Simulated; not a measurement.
**Run report: NaMo₁₆, single-point calculation**

System: NaMo₁₆ (slab, 17 atoms in the cell).
Method: DFT PBEsol, scalar-relativistic, plane waves, PAW, no spin polarisation.

The structure derives from an entry of the Crystallography Open Database. It belongs to a series of runs on one base structure; here: Na at a bridge Mo-Mo site, density for the difference. Figures and captions count atoms from 1; the log counts them from 0 in places.

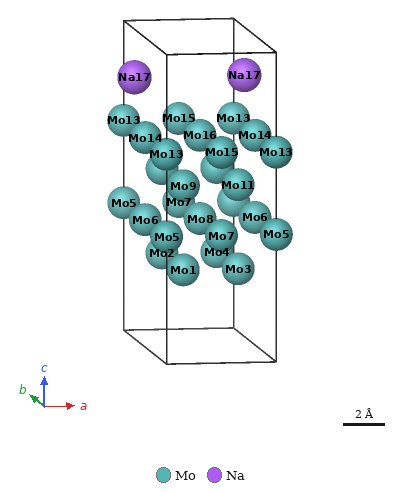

Figure 1. The input geometry (spheres-only view of the cell of the calculation, with the vacuum cut short, seen slightly off an axis; atoms are numbered from 1 in the order of the input). An atom can appear more than once, as a periodic image.

**Results in brief**

| quantity | value |
| --- | --- |
| outcome | converged |
| electrons treated | 233 |
| free energy | −79825.0091 eV |
| work function, top face | 1.90 eV |
| work function, bottom face | 4.78 eV |
| Fermi energy | 4.860 eV |
| gap on the k-point mesh | none (metallic) |
| work function (upper face) | 1.90 eV |
| largest force (length of the vector) | 0.706 eV/Å |
| hardware | 4 threads of Arm Neoverse V1, 24 GiB of memory available, shared host |
| wall time | 78 s (CPU time 5.1 min) |
| peak memory | 2.5 GiB |

**Input**
```yaml
crystal:
  lattice:
    - [5.44210364, 0.0, 0.0]
    - [-1.81403454, 5.13086452, 0.0]
    - [0.0, 0.0, 27.5651885522]
  atoms:
    - { symbol: Mo, position: [0.25, 0.25, 0.3264987643] }
    - { symbol: Mo, position: [0.25, 0.75, 0.3264987643] }
    - { symbol: Mo, position: [0.75, 0.25, 0.3264987643] }
    - { symbol: Mo, position: [0.75, 0.75, 0.3264987643] }
    - { symbol: Mo, position: [0.0, 0.0, 0.407097866] }
    - { symbol: Mo, position: [0.0, 0.5, 0.407097866] }
    - { symbol: Mo, position: [0.5, 0.0, 0.407097866] }
    - { symbol: Mo, position: [0.5, 0.5, 0.407097866] }
    - { symbol: Mo, position: [0.2512753665, 0.2502881009, 0.4868462182] }
    - { symbol: Mo, position: [0.2508657334, 0.7497561975, 0.4870983177] }
    - { symbol: Mo, position: [0.7487246335, 0.2497118991, 0.4868462182] }
    - { symbol: Mo, position: [0.7491342666, 0.7502438025, 0.4870983177] }
    - { symbol: Mo, position: [-0.0001268707, 0.0032293927, 0.5637031626] }
    - { symbol: Mo, position: [0.0001268707, 0.4967706073, 0.5637031626] }
    - { symbol: Mo, position: [0.4999474475, -0.0014745568, 0.5655129197] }
    - { symbol: Mo, position: [0.5000525525, 0.5014745568, 0.5655129197] }
    - { symbol: Na, position: [0.0, 0.75, 0.662192287] }
basis:
  ecutwfc: 420.0
  fft_grid_basis: typed
kpoints:
  mp_grid: { grid: [5, 5, 1] }
hamiltonian:
  xc: pbesol
  pseudopotentials: { kind: paw }
scf:
  occupations: { method: gaussian, width: 0.1 }
output:
  forces: true
  eigenvalues: true
  write_density: true
  volumetric_format: npy
  bader: true
efield:
  axis: 3
  dipole_correction: true
  ramp_width: 0.04
checkpoint:
  read: start.run
  write: ck
  compress: false
  write_wavefunctions: false
  write_every: 100000
```

Launched with:
```bash
dft run input.yaml --threads 4 --pin off --max-ram 8847MiB --backend cpu --events-out ev --progress --plain --runs-dir out
```

**What the program printed**
```
Warning: checkpoint.read: spin treatment differs: saved collinear, current unpolarized; the saved charge density seeds this run and the saved magnetisation is not carried: this deck is unpolarised; the saved density holds an absolute magnetisation of 5.9e-5 μB; saved orbitals and DFT+U occupations are not carried; the saved PAW projector densities are carried summed over spin
Engine: dft, aarch64-unknown-linux-gnu
Pseudopotentials: kind: paw
Pseudopotential: Mo, paw, valence charge 14, recommended cutoff 420 eV (normal), Mo.paw
Pseudopotential: Na, paw, valence charge 9, recommended cutoff 420 eV (normal), Na.paw
Functional definition: PBEsol
  exchange = pbesol_x
  correlation = pbesol_c
Crystal: 17 atoms, lattice volume = 769.694 Å³
Basis set: ecut = 420 eV, 15037 PW (Γ), exchange–correlation on 80×80×384 points (8 copies of the dense FFT grid, shifted against one another)
Bands: 140, of which v1, the nominal top of the filled ones, is band 117 counted from 1 (116 counted from 0)
Symmetry: 2 space group operations
Space group: P2 (ITA 3), of the structure as read, at distance tolerance 9.2e-5 Å
k-points: 13 of 25
Non-local potential: Mo, projectors of the file, l = 0: 3, l = 1: 2, l = 2: 2, l = 3: 1
Non-local potential: Na, projectors of the file, l = 0: 3, l = 1: 2, l = 2: 1
PAW form: soft (Blöchl's): semilocal exchange-correlation on the pseudo side does not see the compensation charge
PAW frozen core: Mo, regenerated for the run's functional, and the local potential with it (the file was generated under x = pbe(κ = 0.804, μ = 0.2195149727645171), c = pbe(β = 0.06672455060314922))
PAW frozen core: Na, regenerated for the run's functional, and the local potential with it (the file was generated under x = pbe(κ = 0.804, μ = 0.2195149727645171), c = pbe(β = 0.06672455060314922))
PAW one-centre angular grid: Mo, 590 points (default); XC on 64 Gauss nodes
PAW one-centre angular grid: Na, 110 points (default); XC on 64 Gauss nodes
Initial density: read from a saved state, or passed on in memory by an earlier SCF of this step, an earlier step, the calling program or the single point that the run made first
Initial wavefunctions: pseudopotential atomic-orbital guess
Functional: x = pbesol(κ = 0.804, μ = 0.12345679012345678), c = pbesol(β = 0.046)
iter 1 solved again at ethr=7.63e-8 eV; its pass at ethr=3.10e-3 eV (dr2=1.78e-4 eV) is discarded
SCF iter   1: F=—  HF=-79825.008283 eV  |F-HF|=—  |Δ(HF+E_count)|=         —  Δρ=1.36e-6  dr2=2.73e-8  ethr=7.63e-8  p=0.444 e·Å  D=1.04e-1 V/Å  ΔV_dip=-2.88 eV  dr2_dipole=1.59e-9  V_vac-E_F(+/−)=1.90/4.78 eV  ⟨swp⟩=6.6  Hψ=15355  notcnv=0
efield: sawtooth ramp at fractional position 0.9800 (handed on by an earlier solve), width 0.0400; the density the first Hamiltonian is built on has a dipole p = 0.444 e·Å; the dipole correction subtracts the counter field D = 1.04e-1 V/Å, which shifts the + side's vacuum level by -2.88 eV against the − side's; the planar-averaged density in the ramp window peaks in size at 4.4e-6 e/Å³
eigensolver tolerance schedule: the retry pair's looser diagonalisation over-reported the residual by 6515.71 of it (diagonalisation noise at 0.19 of the residual, at the tolerance the schedule requests for it); recorded, not acted on — ethr = c·dr2/N_el stays at c = 1.0e-1
preconditioner: auto → LDOS  [metal: Δε(μ)=0.015 eV  Ē_g=3.836 eV  σ=0.100 eV  W_gap=0.08  n_scr=134 (ndim 8)  ℏωp=13.2 eV  f_vac=0.588  D(μ)=16.02/eV (n_scr^D=90)  β→1.0]
SCF iter   2: F=—  HF=-79825.009141 eV  |F-HF|=—  |Δ(HF+E_count)|=   8.58e-4  Δρ=1.71e-6  dr2=4.91e-8  ethr=1.17e-11  p=0.444 e·Å  D=1.04e-1 V/Å  ΔV_dip=-2.88 eV  dr2_dipole=2.84e-12  V_vac-E_F(+/−)=1.90/4.78 eV  ⟨swp⟩=15.5  Hψ=9645  notcnv=0
SCF iter   3: F=-79825.009141 eV  HF=-79825.009141 eV  |F-HF|=5.38e-10  |Δ(HF+E_count)|=  6.55e-10  Δρ=4.29e-7  dr2=1.23e-9  ethr=1.17e-11  p=0.444 e·Å  D=1.04e-1 V/Å  ΔV_dip=-2.88 eV  dr2_dipole=1.23e-13  V_vac-E_F(+/−)=1.90/4.78 eV  ⟨swp⟩=2.5  Hψ=5876  notcnv=0
SCF 1 converged in 3 iterations: F = -79825.009141 eV  dr2 = 1.23e-9
  greatest PAW one-centre occupation: 0.999 electrons in one spin orbital (limit 2), on the Na atom at site 16 (counted from 0), in its partial waves of l = 0
SCF converged after 3 iterations
Free energy (F): -79825.009141 eV
Harris-Foulkes:  -79825.009141 eV  (|F-HF|=5.38e-10)
Internal energy: -79824.929060 eV  (E = F + TS)
E sigma→0 (E₀):  -79824.969100 eV
Entropy (-TS):   -0.080081 eV (-4.711 meV/atom)
Fermi energy:    4.860065 eV
Dipole field:    D = 0.104320 V/Å  (p = 0.443737 e·Å, saw-weighted, corrected)
Work function:   Φ+ = 1.9014 eV   Φ− = 4.7770 eV
Levels:          The Fermi level and band energies are counted from a zero that moves with the ramp; work functions are not
--- Per-component energies (eV) ---
  E_band       = -4702.327613
  E_kinetic    = 7159.117251
  E_local      = -371226.055427  (includes V_loc(G=0)·N_el)
  E_nonlocal   = 2438.040635
  E_hartree    = 181473.238964
  E_xc         = -2942.823986
  E_vxc        = -3686.575045  (∫ρ·V_xc dr)
  E_paw        = -50556.050355  (= ΣΔE_a)
  E_vpaw       = -2363.785842  (= ΣTr[D̂ρ^β])
  E_aug_tail   = 0.000596  (compensation charges beyond the density's cutoff)
  E_efield     = 0.023145  (sawtooth field / dipole correction)
  E_vefield    = 30.442543  (∫n·V_field dr)
  E_ewald      = 153826.176635
  E_core_change = 3.403483  (= ΣΔE_core)
  E_smearing   = -0.080081  (= −TS)
  E_closure    = 0.000000  (closes the sum)
  Σ components = -79825.009141   (vs F -79825.009141, Δ=0.00e0)
--- Forces (eV/Å), atoms counted from 1 ---
  atom   1  Mo     0.00341514    -0.00482828     0.69184417
  atom   2  Mo     0.00024556     0.02185104     0.69906849
  atom   3  Mo    -0.00341514     0.00482828     0.69184417
  atom   4  Mo    -0.00024556    -0.02185104     0.69906849
  atom   5  Mo     0.00609910    -0.00803732    -0.69165820
  atom   6  Mo    -0.00609910     0.00803732    -0.69165820
  atom   7  Mo    -0.01068224     0.00364166    -0.70581121
  atom   8  Mo     0.01068224    -0.00364166    -0.70581121
  atom   9  Mo    -0.00557483    -0.00332308     0.00374888
  atom  10  Mo    -0.01128398     0.00974688    -0.00319757
  atom  11  Mo     0.00557483     0.00332308     0.00374888
  atom  12  Mo     0.01128398    -0.00974688    -0.00319757
  atom  13  Mo     0.01004904     0.00396775    -0.00334818
  atom  14  Mo    -0.01004904    -0.00396775    -0.00334818
  atom  15  Mo    -0.00090238    -0.00884317     0.00846222
  atom  16  Mo     0.00090238     0.00884317     0.00846222
  atom  17  Na    -0.00000000    -0.00000000     0.00176707
  max |Σ_I F_I| component: 1.57e-5 eV/Å
--- Band table (eV; the first three rows and the last of 13) ---
  k-point 0: bands = ["-56.3994", "-56.2657", "-56.1802", "-56.1802", "-56.1538", "-56.1536", "-56.1338", "-56.0725", "-56.0356", "-56.0342", "-55.9559", "-55.9559", "-55.9318", "-55.9139", "-55.8506", "-55.8005", "-48.1085", "-31.1117", "-31.0896", "-31.0886", "-31.0728", "-31.0728", "-30.9954", "-30.9036", "-30.7219", "-30.7173", "-30.6943", "-30.6942", "-30.6435", "-30.6288", "-30.5809", "-30.5772", "-30.5651", "-30.4011", "-30.2678", "-30.1744", "-30.1738", "-30.1432", "-30.1421", "-30.1179", "-30.1172", "-30.1103", "-30.1096", "-30.1049", "-30.0900", "-30.0585", "-30.0283", "-29.9190", "-29.8996", "-29.7895", "-29.7894", "-29.7561", "-29.7526", "-29.7440", "-29.7259", "-29.7122", "-29.6903", "-29.6074", "-29.5653", "-29.5598", "-29.5596", "-29.5232", "-29.5170", "-29.4628", "-29.4357", "-20.2004", "-20.1932", "-20.1697", "-2.0333", "-0.8123", "-0.5217", "-0.3796", "-0.3737", "-0.2925", "-0.2740", "-0.2735", "-0.2420", "-0.2415", "-0.0138", "0.4732", "0.6743", "0.7829", "0.7892", "0.8202", "0.8225", "0.9542", "1.4457", "1.5523", "1.5525", "1.5635", "1.5671", "1.7518", "2.0236", "2.0288", "2.0433", "2.0464", "2.1165", "2.8696", "2.8920", "2.9563", "3.3218", "3.3525", "3.4042", "3.5043", "3.7696", "3.8865", "3.8919", "3.9213", "3.9222", "4.5358", "5.2442", "5.3426", "5.3561", "5.4793", "5.6248", "5.7440", "5.7656", "5.8049", "5.8279", "5.9055", "6.0003", "6.0676", "6.2701", "6.2766", "6.3568", "6.3591", "6.3593", "6.3691", "6.4446", "6.5167", "6.5208", "6.5224", "6.5701", "6.5705", "6.6041", "6.6630", "7.0155", "7.1286", "7.1479", "7.2646"]
  k-point 1: bands = ["-56.3814", "-56.2529", "-56.2092", "-56.1795", "-56.1570", "-56.1410", "-56.1376", "-56.0613", "-56.0443", "-56.0257", "-55.9669", "-55.9459", "-55.9419", "-55.9030", "-55.8607", "-55.8112", "-48.1085", "-31.0603", "-31.0510", "-31.0370", "-31.0165", "-30.9824", "-30.9613", "-30.8591", "-30.7084", "-30.6714", "-30.6642", "-30.6561", "-30.6251", "-30.6066", "-30.5759", "-30.5564", "-30.5237", "-30.4011", "-30.2839", "-30.2727", "-30.2537", "-30.1754", "-30.1574", "-30.1459", "-30.1332", "-30.1285", "-30.0749", "-30.0667", "-30.0454", "-30.0337", "-29.9890", "-29.8992", "-29.8817", "-29.8559", "-29.8178", "-29.8034", "-29.7932", "-29.7783", "-29.7607", "-29.7395", "-29.7011", "-29.6458", "-29.6370", "-29.6206", "-29.5729", "-29.5604", "-29.5192", "-29.5053", "-29.4796", "-20.2004", "-20.1933", "-20.1697", "-1.7162", "-0.5119", "-0.2544", "-0.2059", "-0.1700", "-0.1018", "-0.0739", "-0.0287", "-0.0214", "-0.0002", "0.3051", "0.7469", "0.8253", "0.9057", "0.9381", "1.0108", "1.0615", "1.1224", "1.5277", "1.6060", "1.6251", "1.7198", "1.7382", "1.7472", "2.0742", "2.1664", "2.2206", "2.2371", "2.2761", "2.7320", "2.8246", "2.9353", "3.1284", "3.2201", "3.2341", "3.3581", "3.4304", "3.4520", "3.6120", "3.6634", "4.0366", "4.1859", "4.7341", "4.7482", "5.0294", "5.1556", "5.2178", "5.2952", "5.3051", "5.4553", "5.6794", "5.7675", "5.7980", "5.9067", "5.9299", "6.0324", "6.0553", "6.0936", "6.2015", "6.2944", "6.3173", "6.4083", "6.4618", "6.4921", "6.5048", "6.5242", "6.5645", "6.6615", "6.7163", "6.7727", "6.8384", "6.8848"]
  k-point 2: bands = ["-56.3329", "-56.2687", "-56.2199", "-56.1816", "-56.1706", "-56.1546", "-56.1067", "-56.0711", "-56.0320", "-55.9998", "-55.9960", "-55.9678", "-55.9197", "-55.8872", "-55.8753", "-55.8390", "-48.1085", "-30.9777", "-30.9559", "-30.9398", "-30.8774", "-30.8702", "-30.8313", "-30.8224", "-30.6965", "-30.6856", "-30.6466", "-30.5984", "-30.5967", "-30.5898", "-30.4579", "-30.4253", "-30.3955", "-30.3640", "-30.3527", "-30.3456", "-30.3071", "-30.2351", "-30.2249", "-30.2168", "-30.1972", "-30.1315", "-30.0265", "-30.0191", "-30.0043", "-29.9940", "-29.9834", "-29.9785", "-29.9414", "-29.8861", "-29.8850", "-29.8619", "-29.8590", "-29.8483", "-29.8224", "-29.8084", "-29.7563", "-29.7541", "-29.7232", "-29.7179", "-29.6964", "-29.5552", "-29.5388", "-29.5127", "-29.5067", "-20.2003", "-20.1934", "-20.1697", "-0.9233", "-0.2098", "0.0895", "0.1848", "0.2438", "0.4321", "0.4384", "0.4988", "0.6053", "0.6707", "0.8838", "0.9003", "1.0064", "1.0908", "1.2116", "1.3189", "1.4036", "1.5848", "1.6290", "1.7151", "1.8601", "1.8695", "1.9479", "2.0252", "2.1863", "2.2073", "2.2437", "2.4730", "2.5579", "2.6182", "2.6586", "2.6652", "2.9236", "2.9949", "3.0924", "3.1234", "3.1443", "3.2406", "3.2713", "3.5091", "3.7415", "3.8173", "3.9014", "4.0447", "4.0817", "4.1885", "4.4638", "4.6863", "4.8307", "4.9090", "5.0044", "5.3815", "5.4309", "5.4483", "5.5523", "5.7317", "5.7946", "5.8376", "5.8682", "5.9158", "5.9504", "6.0691", "6.1249", "6.1313", "6.1579", "6.1626", "6.2662", "6.5081", "6.5491", "6.7015", "6.7238", "6.7575"]
  k-point 12: bands = ["-56.3359", "-56.2340", "-56.2133", "-56.1868", "-56.1719", "-56.1566", "-56.1236", "-56.0842", "-56.0239", "-56.0007", "-55.9838", "-55.9287", "-55.9283", "-55.9154", "-55.8994", "-55.8384", "-48.1085", "-30.9528", "-30.9359", "-30.8965", "-30.8613", "-30.8527", "-30.8328", "-30.7617", "-30.6801", "-30.6371", "-30.5691", "-30.5661", "-30.5645", "-30.5287", "-30.4312", "-30.4254", "-30.3697", "-30.3219", "-30.3099", "-30.2706", "-30.2621", "-30.2584", "-30.2447", "-30.2107", "-30.1846", "-30.1479", "-30.1008", "-30.0743", "-29.9816", "-29.9777", "-29.9656", "-29.9646", "-29.9534", "-29.9453", "-29.9206", "-29.9144", "-29.8953", "-29.8903", "-29.8674", "-29.8016", "-29.7900", "-29.7669", "-29.7539", "-29.7044", "-29.6853", "-29.6584", "-29.6234", "-29.6114", "-29.5643", "-20.2004", "-20.1933", "-20.1699", "-0.9595", "0.1223", "0.1320", "0.2276", "0.2812", "0.3498", "0.4070", "0.5207", "0.5456", "0.5581", "0.9493", "1.0845", "1.0938", "1.1829", "1.2518", "1.3665", "1.4517", "1.5428", "1.6255", "1.7250", "1.9020", "1.9616", "1.9974", "2.1358", "2.3819", "2.4079", "2.4361", "2.6482", "2.7618", "2.8352", "2.9080", "2.9265", "2.9693", "3.1694", "3.2257", "3.2793", "3.3230", "3.3708", "3.5386", "3.6205", "3.6889", "3.9488", "4.1654", "4.2572", "4.3031", "4.4586", "4.5014", "4.5571", "4.7886", "4.8784", "4.9133", "4.9500", "5.0622", "5.0772", "5.1220", "5.2510", "5.2940", "5.3637", "5.5909", "5.6363", "5.7353", "5.9186", "5.9733", "6.0455", "6.1334", "6.2284", "6.2890", "6.5190", "6.6557", "6.8302", "6.9154", "6.9509"]
--- Bader charges: 17 sites ---
  site symbol  charge [e]  shift [e]
     0     Mo     -0.0495     0.0000
     1     Mo     -0.0488     0.0000
     2     Mo     -0.0494     0.0000
     3     Mo     -0.0488     0.0000
     4     Mo      0.0435     0.0000
     5     Mo      0.0435     0.0000
     6     Mo      0.0475     0.0000
     7     Mo      0.0475     0.0000
     8     Mo      0.0468     0.0000
     9     Mo      0.0465     0.0000
    10     Mo      0.0468     0.0000
    11     Mo      0.0465     0.0000
    12     Mo     -0.2654     0.0000
    13     Mo     -0.2654     0.0000
    14     Mo     -0.1622     0.0000
    15     Mo     -0.1622     0.0000
    16     Na      0.6830     0.0000
  estimated error of the sums over rays = 8.6e-4 e
```

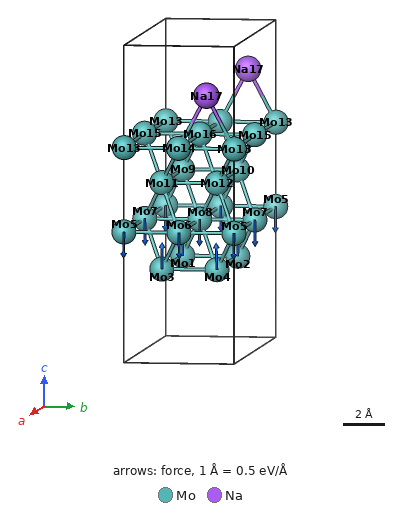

Figure 2. Forces on the atoms as blue arrows (ball-and-stick view of the cell of the calculation, with the vacuum cut short, seen slightly off an axis; atoms are numbered from 1 in the order of the input); the smallest are left out. The largest act on Mo7, Mo8 (0.71 eV/Å); Mo2, Mo4 (0.70 eV/Å); Mo1, Mo3, Mo5, Mo6 (0.69 eV/Å). The geometry is not a stationary point of this energy.

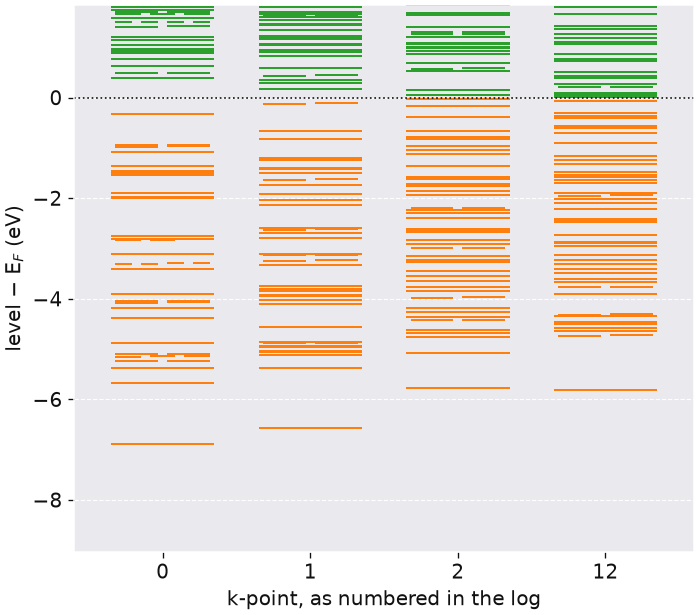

Figure 3. Kohn–Sham levels near the Fermi level (dotted) at the few k-points that the log prints; levels within 0.02 eV of each other stand side by side. The system is metallic on the full mesh.
